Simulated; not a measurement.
# Birefringence of ZnGeP₂

ZnGeP₂ (space group I4̄2d, No. 122), a = 5.460 Å and c = 10.760 Å. The program computed the response with PBEsol and spin–orbit coupling, from independent transitions between the bands, on a mesh of 8 × 8 × 8 k-points with the bands interpolated in between.

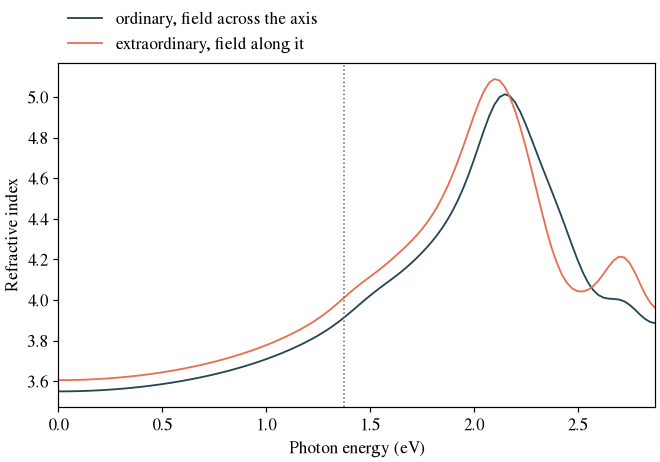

| photon energy (eV) | ordinary | extraordinary | difference |
| --- | --- | --- | --- |
| 0 | 3.550 | 3.605 | 0.055 |
| 1 | 3.709 | 3.777 | 0.068 |

In this calculation the crystal is optically positive below the gap: light polarised along the optic axis sees the higher index, and the difference far below the gap is 0.055. At 1.3 eV, just below the smallest vertical gap of 1.38 eV, it is 0.089. The dotted line marks that gap. The run leaves out local fields, which act differently on the two directions, so the difference may come out otherwise with them.

Excitons, which would raise the index near the gap, are left out. Since PBEsol tends to underestimate gaps, a measured index is probably lower.

Measured cost: 4.4 min on 16 threads of Arm Neoverse V2, shared host (SCF, optical response and bands, PBEsol, spin-orbit, ZnGeP2, 8 atoms, k-mesh 6×6×6, cutoff 420 eV, dense mesh 8×8×8).
